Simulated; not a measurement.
## Molecular dynamics, with input and output: C3H6F2 (part 1 of 2)

The run: molecular dynamics of C3H6F2. Method and program: RKS revPBE/def2-SVP.

The geometry comes from this level: PBE0-D4/def2-TZVP. Figures and captions count atoms from 1; the log counts them from 0 in places.

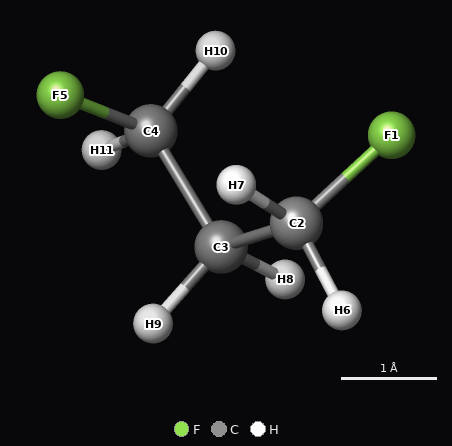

**Figure 1.** The starting structure (ball-and-stick view, seen at a tilt; atoms are numbered from 1 in the order of the input).

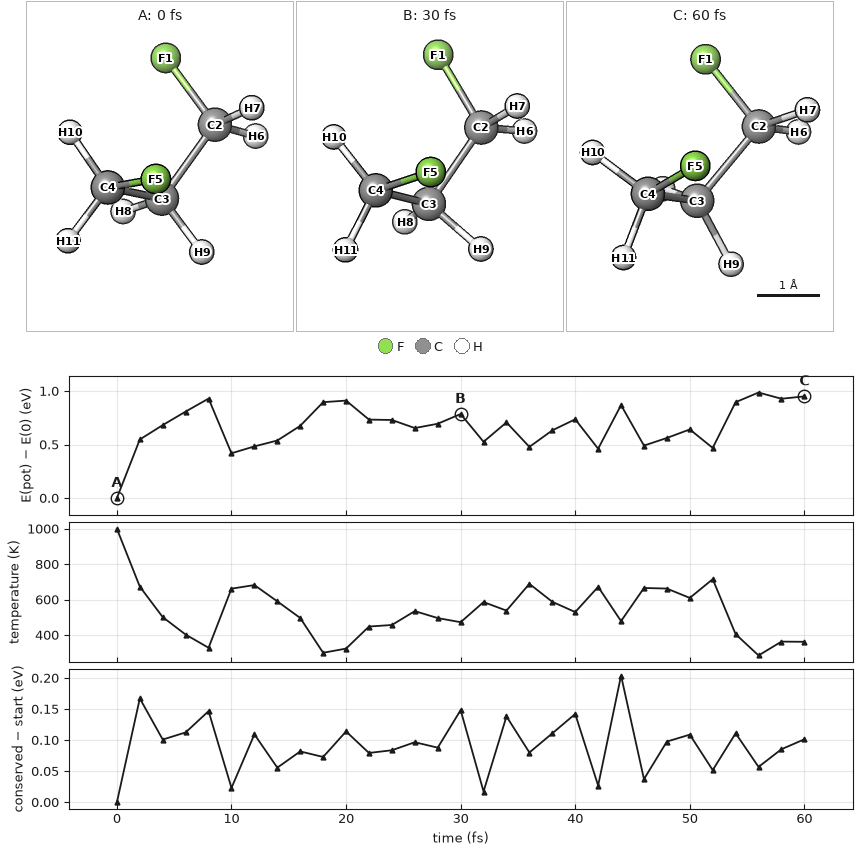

**Figure 2.** Frames of the molecular dynamics (ball-and-stick, seen at a tilt) above the curves, on which the letters mark them. The trajectory kept here has 31 frames over 60 fs. The temperature starts at 1000 K, ranges from 284 to 1000 K and averages 539 K over the second half. The potential energy ends 0.950 eV above its first value. The conserved quantity stays within 0.2 eV. After an unweighted best fit of the last frame on the first, the root-mean-square displacement is 0.26 Å, and F5 has moved furthest (0.43 Å).

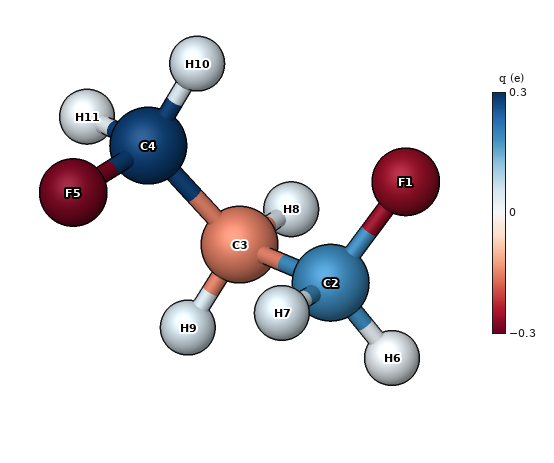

**Figure 3.** Mulliken charges, as the colour of each atom (ball-and-stick view, seen at an oblique angle; atoms are numbered from 1 in the order of the input). By element: F −0.28 to −0.26, C −0.15 to +0.28 and H +0.02 to +0.05 e.

The input that produced these results follows, with the program's output.

Input:
```yaml
crystal:
  periodic: [false, false, false]
  atoms:
    - {symbol: F, position_ang: [-0.677263, 0.760756, -1.724400]}
    - {symbol: C, position_ang: [0.266101, 0.999773, -0.736842]}
    - {symbol: C, position_ang: [0.576061, -0.281549, -0.003824]}
    - {symbol: C, position_ang: [-0.609880, -0.837700, 0.744118]}
    - {symbol: F, position_ang: [-0.990531, 0.043170, 1.744874]}
    - {symbol: H, position_ang: [1.159308, 1.402349, -1.222291]}
    - {symbol: H, position_ang: [-0.145983, 1.752997, -0.060057]}
    - {symbol: H, position_ang: [0.925354, -1.033764, -0.718653]}
    - {symbol: H, position_ang: [1.394414, -0.095378, 0.699350]}
    - {symbol: H, position_ang: [-1.467288, -0.975521, 0.079998]}
    - {symbol: H, position_ang: [-0.364893, -1.792031, 1.218227]}
basis:
  gaussian: {orbitals: def2-SVP}
hamiltonian: {xc: {name: revPBE}}
md: {timestep: 2 fs, n_steps: 30, ensemble: nvt_nose_hoover, temperature: 1000, initial_velocities: maxwell_boltzmann, seed: 523}
```

Command:
```bash
dft run in.yaml --threads 4 --pin off --events-out ev --progress --plain --max-ram 10444MiB
```

Output:
```
Functional definition: revPBE
  name "revPBE"
  cite "Zhang & Yang, Phys. Rev. Lett. 80, 890 (1998) doi:10.1103/PhysRevLett.80.890"
  cite "Perdew, Burke & Ernzerhof, Phys. Rev. Lett. 77, 3865 (1996) doi:10.1103/PhysRevLett.77.3865"
  parameter kappa = 1.245
  parameter beta = 0.06672455060314922
  exchange = pbe_x(kappa = kappa, mu = beta*pi^2/3)
  correlation = pbe_c(beta = beta)
1118 factors; their error is unknown
mean field evaluation 1: about -8627.0051 eV, gradient 4.9e1 eV
mean field evaluation 2: about -8622.3367 eV, gradient 6.5e1 eV
mean field evaluation 4: about -8633.0190 eV, gradient 3.8e0 eV
mean field evaluation 8: about -8633.0434 eV, gradient 5.2e-2 eV
mean field evaluation 16: about -8632.9779 eV, gradient 6.8e-5 eV
mean field -8632.97785649 eV, -317.2560845834 hartree, gradient 6.8e-5 eV, S^2 0.000000; 0 other end points of the search recorded, 0 dependent functions left out
the calculation of the forces begins
reference -8632.97788916 eV, -317.2560857842 hartree; 21, 21 occupied and 79, 79 virtual orbitals, 1118 factors
md step     0: t =     0.00 fs  T =  1000.0 K  F+E_penalty+E_count = -8632.97785649 eV  E_kin = 1.163340 eV  conserved = -8631.81451650 eV  (25 SCF iters)
these checks for a lower state are left out or cut short: starts, cluster_reference, orbital_swaps, neighbouring_geometries, increment
1118 factors; their error is unknown
mean field -8632.43041778 eV, -317.2359665818 hartree, gradient 2.0e-5 eV, S^2 0.000000; 0 other end points of the search recorded, 0 dependent functions left out
the calculation of the forces begins
reference -8632.43045071 eV, -317.2359677921 hartree; 21, 21 occupied and 79, 79 virtual orbitals, 1118 factors
md step     1: t =     2.00 fs  T =   673.1 K  F+E_penalty+E_count = -8632.43041778 eV  E_kin = 0.783015 eV  conserved = -8631.64742872 eV  (28 SCF iters)
[... from here on the SCF iterations and repeated set-up lines of each step are left out, up to the last step ...]
md step     2: t =     4.00 fs  T =   500.8 K  F+E_penalty+E_count = -8632.29598294 eV  E_kin = 0.582559 eV  conserved = -8631.71363154 eV  (29 SCF iters)
md step     3: t =     6.00 fs  T =   402.2 K  F+E_penalty+E_count = -8632.16950266 eV  E_kin = 0.467927 eV  conserved = -8631.70212930 eV  (31 SCF iters)
md step     4: t =     8.00 fs  T =   327.8 K  F+E_penalty+E_count = -8632.04817424 eV  E_kin = 0.381292 eV  conserved = -8631.66791809 eV  (30 SCF iters)
md step     5: t =    10.00 fs  T =   661.8 K  F+E_penalty+E_count = -8632.55927590 eV  E_kin = 0.769846 eV  conserved = -8631.79143327 eV  (29 SCF iters)
md step     6: t =    12.00 fs  T =   682.0 K  F+E_penalty+E_count = -8632.49500891 eV  E_kin = 0.793343 eV  conserved = -8631.70519714 eV  (29 SCF iters)
md step     7: t =    14.00 fs  T =   590.0 K  F+E_penalty+E_count = -8632.44002898 eV  E_kin = 0.686336 eV  conserved = -8631.75886558 eV  (30 SCF iters)
md step     8: t =    16.00 fs  T =   495.9 K  F+E_penalty+E_count = -8632.30288224 eV  E_kin = 0.576957 eV  conserved = -8631.73270809 eV  (31 SCF iters)
md step     9: t =    18.00 fs  T =   299.4 K  F+E_penalty+E_count = -8632.08186111 eV  E_kin = 0.348340 eV  conserved = -8631.74166863 eV  (31 SCF iters)
md step    10: t =    20.00 fs  T =   323.1 K  F+E_penalty+E_count = -8632.06698294 eV  E_kin = 0.375837 eV  conserved = -8631.70057387 eV  (31 SCF iters)
md step    11: t =    22.00 fs  T =   447.6 K  F+E_penalty+E_count = -8632.24463578 eV  E_kin = 0.520700 eV  conserved = -8631.73519988 eV  (30 SCF iters)
md step    12: t =    24.00 fs  T =   456.5 K  F+E_penalty+E_count = -8632.24820218 eV  E_kin = 0.531011 eV  conserved = -8631.73084673 eV  (30 SCF iters)
md step    13: t =    26.00 fs  T =   534.8 K  F+E_penalty+E_count = -8632.32352493 eV  E_kin = 0.622123 eV  conserved = -8631.71794246 eV  (29 SCF iters)
md step    14: t =    28.00 fs  T =   495.5 K  F+E_penalty+E_count = -8632.28339520 eV  E_kin = 0.576492 eV  conserved = -8631.72667992 eV  (30 SCF iters)
md step    15: t =    30.00 fs  T =   472.1 K  F+E_penalty+E_count = -8632.19243559 eV  E_kin = 0.549227 eV  conserved = -8631.66626644 eV  (29 SCF iters)
md step    16: t =    32.00 fs  T =   585.8 K  F+E_penalty+E_count = -8632.45182240 eV  E_kin = 0.681515 eV  conserved = -8631.79723022 eV  (28 SCF iters)
md step    17: t =    34.00 fs  T =   537.7 K  F+E_penalty+E_count = -8632.27062610 eV  E_kin = 0.625544 eV  conserved = -8631.67635076 eV  (29 SCF iters)
md step    18: t =    36.00 fs  T =   688.9 K  F+E_penalty+E_count = -8632.49957234 eV  E_kin = 0.801393 eV  conserved = -8631.73447710 eV  (29 SCF iters)
md step    19: t =    38.00 fs  T =   587.5 K  F+E_penalty+E_count = -8632.34533560 eV  E_kin = 0.683456 eV  conserved = -8631.70363136 eV  (29 SCF iters)
md step    20: t =    40.00 fs  T =   529.4 K  F+E_penalty+E_count = -8632.24154687 eV  E_kin = 0.615895 eV  conserved = -8631.67241645 eV  (29 SCF iters)
md step    21: t =    42.00 fs  T =   671.9 K  F+E_penalty+E_count = -8632.51683571 eV  E_kin = 0.781645 eV  conserved = -8631.78763487 eV  (29 SCF iters)
md step    22: t =    44.00 fs  T =   478.3 K  F+E_penalty+E_count = -8632.10907295 eV  E_kin = 0.556454 eV  conserved = -8631.61071568 eV  (29 SCF iters)
md step    23: t =    46.00 fs  T =   665.6 K  F+E_penalty+E_count = -8632.48756801 eV  E_kin = 0.774273 eV  conserved = -8631.77731551 eV  (28 SCF iters)
md step    24: t =    48.00 fs  T =   662.3 K  F+E_penalty+E_count = -8632.41613375 eV  E_kin = 0.770425 eV  conserved = -8631.71685331 eV  (30 SCF iters)
md step    25: t =    50.00 fs  T =   609.4 K  F+E_penalty+E_count = -8632.33643350 eV  E_kin = 0.708885 eV  conserved = -8631.70575496 eV  (30 SCF iters)
md step    26: t =    52.00 fs  T =   715.3 K  F+E_penalty+E_count = -8632.50917424 eV  E_kin = 0.832195 eV  conserved = -8631.76281471 eV  (29 SCF iters)
md step    27: t =    54.00 fs  T =   404.6 K  F+E_penalty+E_count = -8632.08178465 eV  E_kin = 0.470727 eV  conserved = -8631.70353411 eV  (30 SCF iters)
md step    28: t =    56.00 fs  T =   284.4 K  F+E_penalty+E_count = -8631.99167624 eV  E_kin = 0.330805 eV  conserved = -8631.75763650 eV  (32 SCF iters)
md step    29: t =    58.00 fs  T =   362.5 K  F+E_penalty+E_count = -8632.04982543 eV  E_kin = 0.421667 eV  conserved = -8631.72918796 eV  (28 SCF iters)
these checks for a lower state are left out or cut short: starts, cluster_reference, orbital_swaps, neighbouring_geometries, increment
1118 factors; their error is unknown
mean field -8632.02764401 eV, -317.2211649188 hartree, gradient 8.5e-6 eV, S^2 0.000000; 0 other end points of the search recorded, 0 dependent functions left out
the calculation of the forces begins
reference -8632.02767736 eV, -317.2211661443 hartree; 21, 21 occupied and 79, 79 virtual orbitals, 1118 factors
1118 factors; their error is unknown
mean field evaluation 256: about -8632.0972 eV, gradient 8.0e-2 eV
mean field -8632.02764401 eV, -317.2211649188 hartree, gradient 2.0e-5 eV, S^2 0.000000; 1 other end points of the search recorded, 0 dependent functions left out
the calculation of the forces begins
reference -8632.02767736 eV, -317.2211661443 hartree; 21, 21 occupied and 79, 79 virtual orbitals, 1118 factors
md step    30: t =    60.00 fs  T =   361.4 K  F+E_penalty+E_count = -8632.02764401 eV  E_kin = 0.420467 eV  conserved = -8631.71321044 eV  (28 SCF iters)
Total energy: -8632.02767736 eV, -317.2211661443 hartree
Atom 0 at    -0.719807     0.762430    -1.614110 Å, force     0.171012     0.523310    -0.070273 eV/Å
Atom 1 at     0.355826     1.034347    -0.751609 Å, force    -2.031902     1.131800     2.741320 eV/Å
Atom 2 at     0.623114    -0.380098    -0.066466 Å, force     2.283579     3.034627    -0.299384 eV/Å
Atom 3 at    -0.513653    -0.891618     0.797471 Å, force    -0.455822    -0.015258     0.712294 eV/Å
Atom 4 at    -1.137739     0.127411     1.669720 Å, force     1.285714    -1.673550    -1.372038 eV/Å
Atom 5 at     1.184317     1.462665    -1.321233 Å, force     0.630061    -0.172123    -0.351858 eV/Å
Atom 6 at    -0.002972     1.958951     0.028807 Å, force     0.808352    -2.398987    -1.645602 eV/Å
Atom 7 at     0.728266    -0.882773    -1.019539 Å, force    -0.142069    -1.414582    -0.411260 eV/Å
Atom 8 at     1.743748    -0.403183     0.359642 Å, force    -2.235273     0.088877    -0.166984 eV/Å
Atom 9 at    -1.328412    -1.383394     0.188425 Å, force     0.311449     0.640778     0.309643 eV/Å
Atom 10 at    -0.024078    -1.708132     1.384884 Å, force    -0.625102     0.255108     0.554142 eV/Å
Dipole moment:     0.430086    -0.228969    -0.078911 e Å
```

Trajectory as extended XYZ (Å, eV, eV/Å), 31 frames, from step=0 to step=30:
```
11
Properties=species:S:1:pos:R:3:forces:R:3 step=0 time_fs=0.0 energy=-8632.97786 temperature=1000.0
F    -0.6773    0.7608   -1.7244   -0.4340  -0.0917  -0.4272
C     0.2661    0.9998   -0.7368   -0.1063  -0.1250  -0.2491
C     0.5761   -0.2815   -0.0038   -0.0878   0.0425   0.0009
C    -0.6099   -0.8377    0.7441    0.0363   0.1590   0.2499
F    -0.9905    0.0432    1.7449   -0.1899   0.3941   0.4334
H     1.1593    1.4023   -1.2223    0.5751   0.2769  -0.2031
H    -0.1460    1.7530   -0.0601   -0.1483   0.4303   0.4660
H     0.9254   -1.0338   -0.7187    0.2218  -0.3627  -0.3704
H     1.3944   -0.0954    0.6994    0.4280   0.0477   0.3640
H    -1.4673   -0.9755    0.0800   -0.4371  -0.1465  -0.4602
H    -0.3649   -1.7920    1.2182    0.1421  -0.6246   0.1959
11
Properties=species:S:1:pos:R:3:forces:R:3 step=1 time_fs=2.0 energy=-8632.43042 temperature=673.1
F    -0.6853    0.7682   -1.7290   -0.2736  -0.1337  -0.1507
C     0.2666    1.0067   -0.7198    1.9658  -2.8749  -3.9815
C     0.5692   -0.3084    0.0233    1.4473  -0.0830  -3.2768
C    -0.6144   -0.8345    0.7617    0.1854  -0.9829  -0.4591
F    -0.9821    0.0413    1.7221   -0.4442   1.2585   1.5134
H     1.1614    1.4619   -1.2810   -0.4774  -0.5693   0.8794
H    -0.1457    1.7073   -0.1304   -1.6396   3.1232   3.0212
H     1.0520   -1.0813   -0.7836   -1.2222   1.3603   1.7183
H     1.3910   -0.0075    0.6518    0.8604  -0.2327   1.1582
H    -1.4713   -0.9273    0.0842   -0.2928  -0.4362  -0.4756
H    -0.3645   -1.7992    1.2348   -0.1091  -0.4295   0.0530
11
Properties=species:S:1:pos:R:3:forces:R:3 step=2 time_fs=4.0 energy=-8632.29598 temperature=500.8
F    -0.6939    0.7753   -1.7338   -0.0079  -0.1775   0.0939
C     0.2735    1.0045   -0.7155   -0.3528   0.0650  -1.8691
C     0.5669   -0.3355    0.0399    3.3723   1.4232  -3.3314
C    -0.6183   -0.8345    0.7778   -0.0648  -2.2128  -1.3845
F    -0.9745    0.0419    1.7024   -0.6920   1.9404   2.4219
H     1.1451    1.4997   -1.3061   -0.5580  -0.8588   1.2040
H    -0.2082    1.7812   -0.0850    0.3454  -0.0991   0.4667
H     1.1318   -1.0767   -0.7827   -1.7122   1.3523   2.0317
H     1.4205    0.0715    0.6486   -0.2721  -0.9303   0.6003
H    -1.4865   -0.8957    0.0702    0.3147  -0.6051  -0.0356
H    -0.3684   -1.8228    1.2534   -0.3726   0.1026  -0.1978
11
Properties=species:S:1:pos:R:3:forces:R:3 step=3 time_fs=6.0 energy=-8632.16950 temperature=402.2
F    -0.7026    0.7821   -1.7385    0.2642  -0.1764   0.3263
C     0.2792    1.0024   -0.7172   -2.4503   1.0766   0.0187
C     0.5755   -0.3581    0.0458    3.2903   3.2765  -1.8552
C    -0.6224   -0.8416    0.7895    0.0257  -2.5322  -2.1438
F    -0.9684    0.0465    1.6876   -0.8518   2.2108   2.8476
H     1.1075    1.5046   -1.2851    0.2459  -0.4966   0.6911
H    -0.2575    1.8513   -0.0217    1.4319  -1.8622  -0.9752
H     1.1461   -1.0204   -0.7040   -1.1204   0.1922   0.8912
H     1.4396    0.1149    0.6684   -0.9975  -1.3417   0.1792
H    -1.4897   -0.8873    0.0548    0.5928  -0.6621   0.2526
H    -0.3864   -1.8425    1.2644   -0.4309   0.3150  -0.2325
11
Properties=species:S:1:pos:R:3:forces:R:3 step=4 time_fs=8.0 energy=-8632.04817 temperature=327.8
F    -0.7107    0.7885   -1.7425    0.4797  -0.1330   0.4958
C     0.2771    1.0038   -0.7189   -3.5769   0.2093   1.1905
C     0.5947   -0.3701    0.0458   -0.1849   6.0614   1.7331
C    -0.6264   -0.8569    0.7942    0.5585  -1.7489  -2.3743
F    -0.9640    0.0556    1.6786   -0.8692   1.9490   2.6428
H     1.0793    1.4905   -1.2375    1.4425   0.2467  -0.2857
H    -0.2519    1.8501    0.0042    1.3902  -1.9957  -1.1833
H     1.1175   -0.9567   -0.5912    1.5106  -2.9145  -2.5840
H     1.4206    0.1069    0.6950   -0.8002  -1.1374   0.2334
H    -1.4702   -0.9042    0.0490    0.3026  -0.5895   0.1416
H    -0.4210   -1.8501    1.2665   -0.2529   0.0527  -0.0098
11
Properties=species:S:1:pos:R:3:forces:R:3 step=5 time_fs=10.0 energy=-8632.55928 temperature=661.8
F    -0.7178    0.7947   -1.7455    0.6276  -0.0575   0.6580
C     0.2634    1.0059   -0.7168   -1.8276  -0.9808   0.2183
C     0.6133   -0.3626    0.0513   -1.0976   3.7673   0.2965
C    -0.6287   -0.8777    0.7914    1.1031  -0.4527  -1.8771
F    -0.9613    0.0687    1.6749   -0.8054   1.2571   1.9553
H     1.1064    1.4859   -1.2009    0.9622   0.0665  -0.3056
H    -0.1932    1.7724   -0.0152    0.3307  -0.6800  -0.1974
H     1.1467   -1.0045   -0.5772    0.7507  -1.7922  -1.5844
H     1.3708    0.0554    0.7307    0.2367  -0.3860   0.8160
H    -1.4390   -0.9438    0.0487   -0.3373  -0.3978  -0.2640
H    -0.4653   -1.8558    1.2682    0.0568  -0.3440   0.2843
11
Properties=species:S:1:pos:R:3:forces:R:3 step=6 time_fs=12.0 energy=-8632.49501 temperature=682.0
F    -0.7237    0.8007   -1.7472    0.7376   0.0192   0.8767
C     0.2439    1.0048   -0.7139    2.1502  -3.4112  -3.1373
C     0.6284   -0.3431    0.0578   -0.4668  -0.4859  -2.3937
C    -0.6274   -0.9001    0.7825    1.1648   0.4098  -1.1332
F    -0.9603    0.0843    1.6752   -0.6909   0.3714   1.0433
H     1.1703    1.4837   -1.1760   -0.6096  -0.5438   0.1737
H    -0.1217    1.6687   -0.0421   -1.7588   2.5625   2.6752
H     1.2047   -1.1211   -0.6240   -1.1814   1.2287   0.9453
H     1.3301   -0.0110    0.7976    0.9629   0.1921   1.0309
H    -1.4208   -0.9986    0.0383   -0.6238  -0.1239  -0.3788
H    -0.5075   -1.8746    1.2808    0.3158  -0.2189   0.2978
11
Properties=species:S:1:pos:R:3:forces:R:3 step=7 time_fs=14.0 energy=-8632.44003 temperature=590.0
F    -0.7281    0.8068   -1.7471    0.8225  -0.0189   0.9629
C     0.2313    0.9927   -0.7211    2.3737  -1.2988  -1.0964
C     0.6420   -0.3251    0.0566    0.1144  -2.1825  -1.3640
C    -0.6223   -0.9212    0.7699    0.5305   0.6823  -0.6465
F    -0.9607    0.1007    1.6777   -0.5629  -0.5074   0.1882
H     1.2109    1.4608   -1.1444   -1.3125  -0.5657   0.1358
H    -0.1175    1.6630    0.0334   -0.9418   1.0232   0.7723
H     1.2176   -1.1907   -0.6345   -1.4119   2.1549   1.4349
H     1.3262   -0.0701    0.9040    0.1044   0.1556  -0.4929
H    -1.4264   -1.0582    0.0134   -0.1940   0.1974   0.1103
H    -0.5376   -1.9018    1.3049    0.4776   0.3598  -0.0047
11
Properties=species:S:1:pos:R:3:forces:R:3 step=8 time_fs=16.0 energy=-8632.30288 temperature=495.9
F    -0.7308    0.8129   -1.7450    0.8213  -0.1577   0.8639
C     0.2263    0.9765   -0.7319    1.0783   0.8698   2.1238
C     0.6560   -0.3140    0.0510   -0.2642  -2.6653   0.4682
C    -0.6155   -0.9400    0.7553   -0.1008   1.0239  -0.2251
F    -0.9622    0.1160    1.6805   -0.4655  -1.2032  -0.4359
H     1.2013    1.4161   -1.1075   -0.8264  -0.0265  -0.3515
H    -0.1493    1.6965    0.1385    0.2148  -1.0084  -1.8104
H     1.1763   -1.1778   -0.5902   -0.7855   1.7248   0.8302
H     1.3263   -0.1233    0.9917   -0.5299   0.3041  -1.7602
H    -1.4395   -1.1103   -0.0074    0.2829   0.4533   0.5508
H    -0.5495   -1.9152    1.3288    0.5752   0.6851  -0.2537
11
Properties=species:S:1:pos:R:3:forces:R:3 step=9 time_fs=18.0 energy=-8632.08186 temperature=299.4
F    -0.7318    0.8187   -1.7412    0.7098  -0.3371   0.6808
C     0.2247    0.9630   -0.7358   -0.4214   0.9335   3.4945
C     0.6691   -0.3116    0.0469   -2.4293  -0.7687   2.5670
C    -0.6091   -0.9557    0.7399   -0.2515   1.7235   0.2945
F    -0.9647    0.1290    1.6824   -0.3879  -1.6278  -0.8293
H     1.1600    1.3704   -1.0841    0.6364   0.8326  -1.0208
H    -0.1730    1.6914    0.1745    0.5469  -1.3393  -2.3446
H     1.1049   -1.0988   -0.5139    1.0545  -1.0070  -1.3740
H     1.3062   -0.1649    1.0121   -0.3719   0.5993  -1.7578
H    -1.4417   -1.1451   -0.0071    0.3068   0.5331   0.5029
H    -0.5393   -1.9025    1.3430    0.6078   0.4579  -0.2134
```

Run time: a run of the calculation behind this (11 atoms in its input) needed 29 s (wall time) on 4 threads of Arm Neoverse V1. The host was shared, and the program was a development build.
